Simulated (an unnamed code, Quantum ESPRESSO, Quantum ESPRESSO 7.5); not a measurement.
**Work function of W(110), 5 layers**

Aim: the work function of each face of W(110), 5 layers, and how it moves with functional, pseudopotentials and boundary condition.

Program: Quantum ESPRESSO 7.5. Level of theory: plane-wave DFT, PBE, GBRV ultrasoft pseudopotentials (geometry and cross-check by the unnamed code with PAW datasets; geometry under PBE). Results are calculated unless marked as measured.

**What experiment says.**

“Anisotropic work function of elemental crystals” (2019, arxiv:1902.07811) quotes from earlier work for W (clean (110) face): work function (clean (110) face) 5.25 eV.

## (1) Set-up

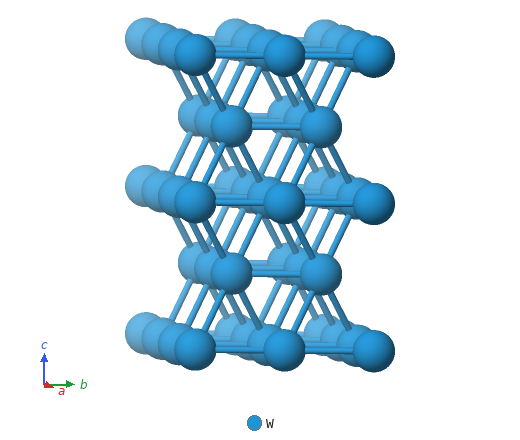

Start, viewed from the side, with the c axis up; tungsten blue. 3×2×1 cells are drawn. Some periodic images of atoms are drawn too.

The cell holds 5 atoms: 5 W. Its edges and angles: a = 2.737 Å, b = 2.737 Å, c = 24.938 Å, α = 90.0°, β = 90.0°, γ = 70.5°. It derives from W. Vacuum lies along c.

## (2) Geometry from the unnamed code

The geometry comes first, from a plane-wave PAW code, so that the later runs on this slab share one structure.

input.yaml

```yaml
crystal:
  lattice:
    - [2.2344574285, -1.58, 0.0]
    - [2.2344574285, 1.58, 0.0]
    - [0.0, 0.0, 24.9378297142]
  atoms:
    - { symbol: W, position: [0.0, 0.0, 0.3207977635] }
    - { symbol: W, position: [0.5, 0.5, 0.4103988818] }
    - { symbol: W, position: [0.0, 0.0, 0.5] }
    - { symbol: W, position: [0.5, 0.5, 0.5896011182] }
    - { symbol: W, position: [0.0, 0.0, 0.6792022365] }
kpoints:
  mp_grid: { grid: [10, 10, 1] }
hamiltonian:
  xc: pbe
scf:
  occupations: { method: fermi_dirac, width: 0.1 }
  convergence: { dr2_threshold: 1.0e-08 }
efield:
  axis: 3
  dipole_correction: true
  ramp_position: 0.97
  ramp_width: 0.04
relax:
  f_tol: 0.01
  constraints: [{ sites: [2] }]
output:
  write_potential: true
  write_density: true
  volumetric_format: npy
```

Command:

```sh
dft run input.yaml --threads 4 --pin off --max-ram 8192MiB --backend cpu --events-out ev --progress --plain --runs-dir out
```

Numbers of over 12 decimals in the logs are rounded to 6 here.

What it wrote:

```text
Engine: dft, aarch64-unknown-linux-gnu
Pseudopotentials: kind: paw
Pseudopotential: W, paw, valence charge 14, recommended cutoff 420 eV (normal), W.paw
Functional definition: PBE
  parameter kappa = 0.804
  parameter beta = 0.066725
  exchange = pbe_x(kappa = kappa, mu = beta*pi^2/3)
  correlation = pbe_c(beta = beta)
Crystal: 5 atoms, lattice volume = 176.083 Å³
Basis set: ecut = 420 eV, 3489 PW (Γ), exchange–correlation on 40×40×360 points (8 copies of the dense FFT grid, shifted against one another)
Bands: 42, of which v1, the nominal top of the filled ones, is band 35 counted from 1 (34 counted from 0)
Symmetry: 4 space group operations
k-points: 31 of 100
Non-local potential: W, projectors of the file, l = 0: 3, l = 1: 2, l = 2: 2, l = 3: 1
PAW form: soft (Blöchl's): semilocal exchange-correlation on the pseudo side does not see the compensation charge
PAW one-centre angular grid: W, 590 points (default); XC on 64 Gauss nodes
Initial density: superposition of atomic densities (neutral atoms: chi_scale 0, normalization atom), corrected by the library's trained network
Initial wavefunctions: pseudopotential atomic-orbital guess
Functional: x = pbe(κ = 0.804, μ = 0.219515), c = pbe(β = 0.066725)
SCF iter   1: F=—  HF=-51921.248096 eV  |F-HF|=—  |Δ(HF+E_count)|=         —  Δρ=6.08e-3  dr2=6.65e-1  ethr=1.77e-3  p=0.000 e·Å  D=3.97e-4 V/Å  ΔV_dip=-0.01 eV  dr2_dipole=4.30e-4  V_vac-E_F(+/−)=4.97/4.98 eV  ⟨swp⟩=7.8  Hψ=13410  notcnv=0  defer=16
efield: sawtooth ramp at fractional position 0.9700 (set: `efield.ramp_position`, or a place that a band, a saddle search or an elastic batch's reference lends), width 0.0400; the density the first Hamiltonian is built on has a dipole p = 0.000 e·Å; the dipole correction subtracts the counter field D = 3.97e-4 V/Å, which shifts the + side's vacuum level by -0.01 eV against the − side's; the planar-averaged density in the ramp window peaks in size at 3.4e-5 e/Å³
automatic band count: the SCF goes on with 49 bands, as 42 were too few: the levels above may hold too much charge
preconditioner: auto → LDOS  [metal: Δε(μ)=0.033 eV  Ē_g=5.994 eV  σ=0.100 eV  W_gap=0.08  n_scr=18 (ndim 8)  ℏωp=15.3 eV  f_vac=0.483  D(μ)=4.60/eV (n_scr^D=16)  β→1.0]
SCF iter   2: F=—  HF=-51921.226747 eV  |F-HF|=—  |Δ(HF+E_count)|=   2.13e-2  Δρ=1.48e-3  dr2=5.84e-3  ethr=9.50e-4  p=0.000 e·Å  D=2.09e-5 V/Å  ΔV_dip=-0.00 eV  dr2_dipole=1.58e-5  V_vac-E_F(+/−)=4.91/4.91 eV  ⟨swp⟩=1.6  Hψ=1821  notcnv=0  defer=28
SCF iter   3: F=—  HF=-51921.225318 eV  |F-HF|=—  |Δ(HF+E_count)|=   1.43e-3  Δρ=6.74e-4  dr2=1.95e-3  ethr=8.35e-6  p=0.000 e·Å  D=3.69e-5 V/Å  ΔV_dip=-0.00 eV  dr2_dipole=4.87e-7  V_vac-E_F(+/−)=4.91/4.91 eV  ⟨swp⟩=3.6  Hψ=2959  notcnv=0  defer=28
SCF iter   4: F=—  HF=-51921.225118 eV  |F-HF|=—  |Δ(HF+E_count)|=   2.00e-4  Δρ=1.05e-4  dr2=2.95e-5  ethr=2.79e-6  p=0.000 e·Å  D=1.61e-5 V/Å  ΔV_dip=-0.00 eV  dr2_dipole=3.55e-9  V_vac-E_F(+/−)=4.91/4.91 eV  ⟨swp⟩=2.2  Hψ=1843  notcnv=0  defer=28
SCF iter   5: F=—  HF=-51921.225104 eV  |F-HF|=—  |Δ(HF+E_count)|=   1.42e-5  Δρ=3.22e-5  dr2=3.19e-6  ethr=4.21e-8  p=0.000 e·Å  D=5.83e-6 V/Å  ΔV_dip=-0.00 eV  dr2_dipole=6.79e-9  V_vac-E_F(+/−)=4.90/4.90 eV  ⟨swp⟩=3.3  Hψ=2628  notcnv=0  defer=28
SCF iter   6: F=—  HF=-51921.225184 eV  |F-HF|=—  |Δ(HF+E_count)|=   8.08e-5  Δρ=9.62e-6  dr2=5.29e-7  ethr=4.55e-9  p=0.000 e·Å  D=3.11e-6 V/Å  ΔV_dip=-0.00 eV  dr2_dipole=1.80e-9  V_vac-E_F(+/−)=4.90/4.90 eV  ⟨swp⟩=3.2  Hψ=2866  notcnv=0  defer=27
SCF iter   7: F=—  HF=-51921.225185 eV  |F-HF|=—  |Δ(HF+E_count)|=   1.86e-7  Δρ=3.06e-6  dr2=1.78e-8  ethr=7.56e-10  p=0.000 e·Å  D=1.99e-6 V/Å  ΔV_dip=-0.00 eV  dr2_dipole=1.29e-10  V_vac-E_F(+/−)=4.90/4.90 eV  ⟨swp⟩=2.2  Hψ=2087  notcnv=0  defer=27
SCF iter   8: F=-51921.225185 eV  HF=-51921.225185 eV  |F-HF|=6.55e-11  |Δ(HF+E_count)|=   6.72e-8  Δρ=9.40e-7  dr2=3.01e-9  ethr=1.43e-11  p=0.000 e·Å  D=1.51e-6 V/Å  ΔV_dip=-0.00 eV  dr2_dipole=1.64e-11  V_vac-E_F(+/−)=4.90/4.90 eV  ⟨swp⟩=11.5  Hψ=10148  notcnv=0
SCF 1 converged in 8 iterations: F = -51921.225185 eV  dr2 = 3.01e-9
  greatest PAW one-centre occupation: 1.000 electrons in one spin orbital (limit 2), on the W atom at site 4 (counted from 0), in its partial waves of l = 0
relax step   1: F+E_penalty+E_count = -51921.22518467 eV  Δ(F+E_penalty+E_count) = +0.000e0 eV  max|allowed force component| = 6.855e-1 eV/Å  Δτ_max = 0.0000 Å  (8 SCF iters, accepted)
Bands: 49, of which v1, the nominal top of the filled ones, is band 35 counted from 1 (34 counted from 0)
Initial density: handed on by an earlier stage of this run
Initial wavefunctions: those handed on with the density
iter 1 solved again at ethr=1.67e-3 eV; its pass at ethr=3.10e-3 eV (dr2=1.17e0 eV) is discarded
SCF iter   1: F=—  HF=-51921.224229 eV  |F-HF|=—  |Δ(HF+E_count)|=         —  Δρ=1.19e-2  dr2=1.17e0  ethr=1.67e-3  p=0.000 e·Å  D=5.57e-6 V/Å  ΔV_dip=-0.00 eV  dr2_dipole=1.43e-8  V_vac-E_F(+/−)=4.97/4.97 eV  ⟨swp⟩=1.1  Hψ=5973  notcnv=0  defer=40
efield: sawtooth ramp at fractional position 0.9700 (set: `efield.ramp_position`, or a place that a band, a saddle search or an elastic batch's reference lends), width 0.0400; the density the first Hamiltonian is built on has a dipole p = 0.000 e·Å; the dipole correction subtracts the counter field D = 5.57e-6 V/Å, which shifts the + side's vacuum level by -0.00 eV against the − side's; the planar-averaged density in the ramp window peaks in size at 8.8e-6 e/Å³
preconditioner: auto → LDOS  [metal: Δε(μ)=0.036 eV  Ē_g=6.025 eV  σ=0.100 eV  W_gap=0.09  n_scr=18 (ndim 8)  ℏωp=15.3 eV  f_vac=0.483  D(μ)=3.52/eV (n_scr^D=14)  β→1.0]
SCF iter   2: F=—  HF=-51921.167254 eV  |F-HF|=—  |Δ(HF+E_count)|=   5.70e-2  Δρ=5.63e-3  dr2=2.20e-1  ethr=1.67e-3  p=0.000 e·Å  D=7.96e-5 V/Å  ΔV_dip=-0.00 eV  dr2_dipole=1.44e-5  V_vac-E_F(+/−)=4.70/4.71 eV  ⟨swp⟩=2.4  Hψ=2318  notcnv=0  defer=40
SCF iter   3: F=—  HF=-51921.138788 eV  |F-HF|=—  |Δ(HF+E_count)|=   2.85e-2  Δρ=2.00e-3  dr2=2.74e-2  ethr=3.15e-4  p=0.000 e·Å  D=4.02e-5 V/Å  ΔV_dip=-0.00 eV  dr2_dipole=1.18e-6  V_vac-E_F(+/−)=4.78/4.78 eV  ⟨swp⟩=2.8  Hψ=2963  notcnv=0  defer=44
SCF iter   4: F=—  HF=-51921.133429 eV  |F-HF|=—  |Δ(HF+E_count)|=   5.36e-3  Δρ=3.77e-4  dr2=8.20e-4  ethr=3.91e-5  p=0.000 e·Å  D=2.54e-5 V/Å  ΔV_dip=-0.00 eV  dr2_dipole=1.98e-7  V_vac-E_F(+/−)=4.74/4.74 eV  ⟨swp⟩=2.8  Hψ=2336  notcnv=0  defer=44
[...]
SCF iter   5: F=—  HF=-51921.252889 eV  |F-HF|=—  |Δ(HF+E_count)|=   1.55e-4  Δρ=7.05e-5  dr2=4.02e-5  ethr=1.77e-6  p=-0.000 e·Å  D=-2.34e-6 V/Å  ΔV_dip=0.00 eV  dr2_dipole=8.46e-10  V_vac-E_F(+/−)=4.80/4.80 eV  ⟨swp⟩=2.2  Hψ=2253  notcnv=0  defer=48
SCF iter   6: F=—  HF=-51921.252862 eV  |F-HF|=—  |Δ(HF+E_count)|=   2.71e-5  Δρ=2.84e-5  dr2=7.98e-6  ethr=5.74e-8  p=0.000 e·Å  D=2.00e-7 V/Å  ΔV_dip=-0.00 eV  dr2_dipole=2.14e-9  V_vac-E_F(+/−)=4.81/4.81 eV  ⟨swp⟩=2.2  Hψ=2147  notcnv=0  defer=48
SCF iter   7: F=—  HF=-51921.252941 eV  |F-HF|=—  |Δ(HF+E_count)|=   7.95e-5  Δρ=1.06e-5  dr2=2.30e-7  ethr=1.14e-8  p=0.000 e·Å  D=9.43e-7 V/Å  ΔV_dip=-0.00 eV  dr2_dipole=3.30e-11  V_vac-E_F(+/−)=4.82/4.82 eV  ⟨swp⟩=2.1  Hψ=1815  notcnv=0  defer=50
SCF iter   8: F=—  HF=-51921.252941 eV  |F-HF|=—  |Δ(HF+E_count)|=   2.36e-8  Δρ=2.35e-6  dr2=1.01e-8  ethr=3.29e-10  p=0.000 e·Å  D=9.83e-7 V/Å  ΔV_dip=-0.00 eV  dr2_dipole=4.97e-11  V_vac-E_F(+/−)=4.82/4.82 eV  ⟨swp⟩=3.2  Hψ=3077  notcnv=0  defer=50
SCF iter   9: F=-51921.252941 eV  HF=-51921.252941 eV  |F-HF|=5.09e-10  |Δ(HF+E_count)|=   2.31e-8  Δρ=5.40e-7  dr2=6.51e-10  ethr=1.43e-11  p=0.000 e·Å  D=1.20e-6 V/Å  ΔV_dip=-0.00 eV  dr2_dipole=1.53e-13  V_vac-E_F(+/−)=4.82/4.82 eV  ⟨swp⟩=11.1  Hψ=9941  notcnv=0
SCF 3 converged in 9 iterations: F = -51921.252941 eV  dr2 = 6.51e-10
relax step   3: F+E_penalty+E_count = -51921.25294136 eV  Δ(F+E_penalty+E_count) = -2.776e-2 eV  max|allowed force component| = 8.480e-2 eV/Å  Δτ_max = 0.0366 Å  (9 SCF iters, accepted)
SCF iter   1: F=—  HF=-51921.254207 eV  |F-HF|=—  |Δ(HF+E_count)|=         —  Δρ=8.38e-4  dr2=5.57e-3  ethr=1.18e-4  p=0.000 e·Å  D=1.48e-6 V/Å  ΔV_dip=-0.00 eV  dr2_dipole=1.16e-10  V_vac-E_F(+/−)=4.82/4.82 eV  ⟨swp⟩=2.0  Hψ=2488  notcnv=0  defer=52
efield: sawtooth ramp at fractional position 0.9700 (set: `efield.ramp_position`, or a place that a band, a saddle search or an elastic batch's reference lends), width 0.0400; the density the first Hamiltonian is built on has a dipole p = 0.000 e·Å; the dipole correction subtracts the counter field D = 1.48e-6 V/Å, which shifts the + side's vacuum level by -0.00 eV against the − side's; the planar-averaged density in the ramp window peaks in size at 2.8e-6 e/Å³
preconditioner: auto → LDOS  [metal: Δε(μ)=0.076 eV  Ē_g=5.998 eV  σ=0.100 eV  W_gap=0.18  n_scr=18 (ndim 8)  ℏωp=15.3 eV  f_vac=0.483  D(μ)=4.05/eV (n_scr^D=16)  β→1.0]
SCF iter   2: F=—  HF=-51921.253886 eV  |F-HF|=—  |Δ(HF+E_count)|=   3.21e-4  Δρ=4.39e-4  dr2=1.22e-3  ethr=7.96e-6  p=0.000 e·Å  D=1.67e-5 V/Å  ΔV_dip=-0.00 eV  dr2_dipole=1.18e-6  V_vac-E_F(+/−)=4.84/4.84 eV  ⟨swp⟩=2.0  Hψ=2237  notcnv=0  defer=51
SCF iter   3: F=—  HF=-51921.253754 eV  |F-HF|=—  |Δ(HF+E_count)|=   1.32e-4  Δρ=1.51e-4  dr2=1.71e-4  ethr=1.75e-6  p=0.000 e·Å  D=7.11e-6 V/Å  ΔV_dip=-0.00 eV  dr2_dipole=1.56e-7  V_vac-E_F(+/−)=4.83/4.83 eV  ⟨swp⟩=3.3  Hψ=2824  notcnv=0  defer=51
SCF iter   4: F=—  HF=-51921.253723 eV  |F-HF|=—  |Δ(HF+E_count)|=   3.12e-5  Δρ=3.80e-5  dr2=1.19e-5  ethr=2.44e-7  p=0.000 e·Å  D=4.10e-6 V/Å  ΔV_dip=-0.00 eV  dr2_dipole=8.94e-9  V_vac-E_F(+/−)=4.83/4.83 eV  ⟨swp⟩=2.3  Hψ=2044  notcnv=0  defer=51
SCF iter   5: F=—  HF=-51921.253710 eV  |F-HF|=—  |Δ(HF+E_count)|=   1.30e-5  Δρ=1.09e-5  dr2=3.54e-7  ethr=1.70e-8  p=0.000 e·Å  D=2.33e-6 V/Å  ΔV_dip=-0.00 eV  dr2_dipole=6.84e-12  V_vac-E_F(+/−)=4.83/4.83 eV  ⟨swp⟩=2.1  Hψ=2071  notcnv=0  defer=51
SCF iter   6: F=—  HF=-51921.253784 eV  |F-HF|=—  |Δ(HF+E_count)|=   7.42e-5  Δρ=2.71e-6  dr2=2.41e-8  ethr=5.06e-10  p=0.000 e·Å  D=1.59e-6 V/Å  ΔV_dip=-0.00 eV  dr2_dipole=1.27e-11  V_vac-E_F(+/−)=4.83/4.83 eV  ⟨swp⟩=2.5  Hψ=2238  notcnv=0  defer=51
SCF iter   7: F=-51921.253784 eV  HF=-51921.253784 eV  |F-HF|=3.37e-9  |Δ(HF+E_count)|=   2.97e-8  Δρ=6.65e-7  dr2=1.21e-9  ethr=1.43e-11  p=0.000 e·Å  D=1.39e-6 V/Å  ΔV_dip=-0.00 eV  dr2_dipole=3.61e-12  V_vac-E_F(+/−)=4.83/4.83 eV  ⟨swp⟩=11.4  Hψ=10139  notcnv=0
SCF 4 converged in 7 iterations: F = -51921.253784 eV  dr2 = 1.21e-9
  greatest PAW one-centre occupation: 1.000 electrons in one spin orbital (limit 2), on the W atom at site 0 (counted from 0), in its partial waves of l = 0
relax step   4: F+E_penalty+E_count = -51921.25378415 eV  Δ(F+E_penalty+E_count) = -8.428e-4 eV  max|allowed force component| = 1.476e-3 eV/Å  Δτ_max = 0.0102 Å  (7 SCF iters, accepted)
NSCF: frozen V_eff on 31 k-points
the band table was solved once a step of the walk had ended and its energy, with any forces and stress, was formed, with the checks that follow a solve (7849 applications of the Hamiltonian). They found nothing against the state; the energy, forces and stress were not computed again (output.eigenvalues in the input reference)
WARN: The output density's exchange-correlation potential varies sharply where the density is thin. Do not read a vacuum level from v_tot or v_xc, or from such a field of the output density. On a cell that repeats whose density bears no net charge and no dipole along the vacuum's axis use v_es (v_loc + v_h of the components); under efield.dipole_correction with no amplitude use v_es + v_field, which holds any externa [...]
SCF converged after 7 iterations
Free energy (F): -51921.253784 eV
Harris-Foulkes:  -51921.253784 eV  (|F-HF|=3.37e-9)
Internal energy: -51921.120183 eV  (E = F + TS)
E sigma→0 (E₀):  -51921.186984 eV
Entropy (-TS):   -0.133601 eV (-26.720 meV/atom)
Fermi energy:    7.616469 eV
Dipole field:    D = 0.000004 V/Å  (p = 0.000004 e·Å, saw-weighted, corrected)
Work function:   Φ+ = 4.8346 eV   Φ− = 4.8347 eV
Levels:          The Fermi level and band energies are counted from a zero that moves with the ramp; work functions are not
--- Per-component energies (eV) ---
  E_band       = -1450.056876
  E_kinetic    = 2243.712530
  E_local      = -83824.881060  (includes V_loc(G=0)·N_el)
  E_nonlocal   = 4.902235
  E_hartree    = 40969.830556
  E_xc         = -1330.757702
  E_vxc        = -1188.731861  (∫ρ·V_xc dr)
  E_paw        = -42812.465572  (= ΣΔE_a)
  E_vpaw       = -624.721309  (= ΣTr[D̂ρ^β])
  E_aug_tail   = -0.000290  (compensation charges beyond the density's cutoff)
  E_efield     = 0.000000  (sawtooth field / dipole correction)
  E_vefield    = -0.000072  (∫n·V_field dr)
  E_ewald      = 32828.539120
  E_smearing   = -0.133601  (= −TS)
  E_closure    = -0.000000  (closes the sum)
  Σ components = -51921.253784   (vs F -51921.253784, Δ=0.00e0)
--- Forces (eV/Å), atoms counted from 1 ---
  atom   1  W      0.00000000    -0.00000000    -0.00147582
  atom   2  W      0.00000000    -0.00000000    -0.00055673
  atom   3  W      0.00000000    -0.00000000    -0.00000864
  atom   4  W      0.00000000     0.00000000     0.00057380
  atom   5  W      0.00000000     0.00000000     0.00146662
  max |Σ_I F_I| component: 7.70e-7 eV/Å
--- Band table (eV; the first three rows and the last of 31) ---
  k-point 0: bands = [... 31 lower, 6.1961, 6.3332, 6.3633, 6.7448, 7.4898, 7.6928, 8.1956, 9.2250, ... 10 higher]
  k-point 1: bands = [... 31 lower, 6.0736, 6.1232, 6.6013, 7.0240, 7.0718, 7.6228, 8.0558, 9.0022, ... 10 higher]
  k-point 2: bands = [... 31 lower, 5.7722, 5.9032, 6.3036, 6.5008, 7.6265, 7.8628, 8.8112, 9.0010, ... 10 higher]
  k-point 30: bands = [... 31 lower, 7.2814, 7.9795, 8.3284, 8.4989, 9.2709, 9.4820, 9.5573, 9.6051, ... 10 higher]
--- Relaxed structure (4 steps of the walk, 3 accepted, 0 SCFs on fresh bases) ---
  F+E_penalty+E_count = -51921.25378415 eV   max|allowed force component| = 1.476e-3 eV/Å
  atoms:
    - { symbol: W, position: [-1.5417262152424538e-19, 1.5417262152424538e-19, 0.321150] }
    - { symbol: W, position: [0.5, 0.5, 0.408912] }
    - { symbol: W, position: [0.0, 0.0, 0.5] }
    - { symbol: W, position: [0.5, 0.5, 0.591088] }
    - { symbol: W, position: [1.541726984593525e-19, -1.541726984593525e-19, 0.678850] }
```

It took 24 s on 4 threads of Arm Neoverse V2, shared host; peak memory 0.56 GiB.

Relaxation path:

| step | energy less that of the first step (eV) | largest force component (eV/Å) |
| --- | --- | --- |
| 1 | 0.0000 | 0.6855 |
| 2 | 0.0918 | 1.4025 |
| 3 | -0.0278 | 0.0848 |
| 4 | -0.0286 | 0.0015 |

Relaxation step 2 was tried and not accepted.

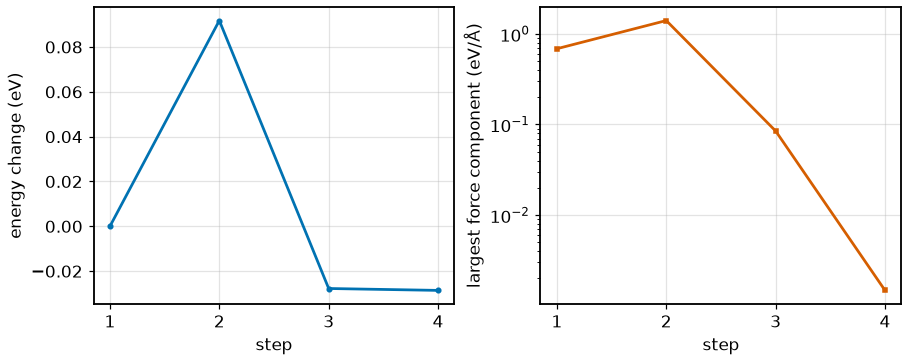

Energy and largest force along the relaxation.

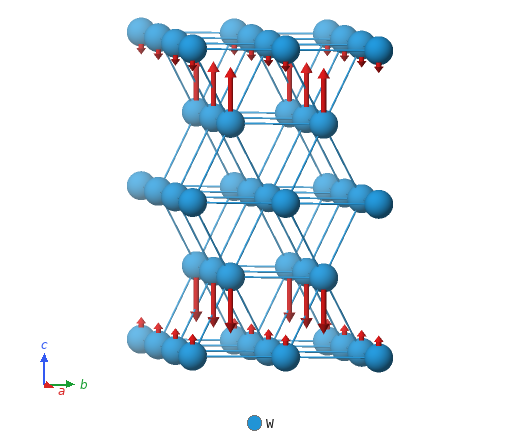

Displacements in the relaxation, exaggerated; the longest in the cell stands for 0.04 Å. 3×2×1 cells are drawn. Some periodic images of atoms are drawn too.

The atoms that moved most (Å):

| atom | dx | dy | dz | length |
| --- | --- | --- | --- | --- |
| W2 | 0.000 | 0.000 | -0.037 | 0.037 |
| W4 | 0.000 | 0.000 | 0.037 | 0.037 |
| W5 | 0.000 | 0.000 | -0.009 | 0.009 |
| W1 | 0.000 | 0.000 | 0.009 | 0.009 |

The relaxation lowers the energy by 6 meV an atom. Held were the atoms numbered 3; the forces quoted are those on the free ones.

Read from the output:

| Property | Result |
| --- | --- |
| free energy | -51921.2538 eV |
| energy at zero smearing | -51921.1870 eV |
| smearing term TS | 0.1336 eV |
| Fermi energy | 7.616 eV |
| symmetry operations | 4 |
| work function of the upper face | 4.835 eV |
| work function of the lower face | 4.835 eV |
| dipole along the normal | 4.00e-6 e·Å |

(Continued in part 2 of 5.)

[Logs are printed without paths, hosts, clocks, repeated set-up lines and the standing remarks that a program may print on its own settings, such as how far it seeks lower states.]

[Hosts, paths, dates, database ids (printed as entryN), source tags and the programs' standing remarks are cut or masked in the printed files.]

[Maps of the electrostatic potential energy from the unnamed code leave out the sawtooth potential of an applied field or a dipole correction, so their vacuum need not be flat; planar profiles and work functions include it.]
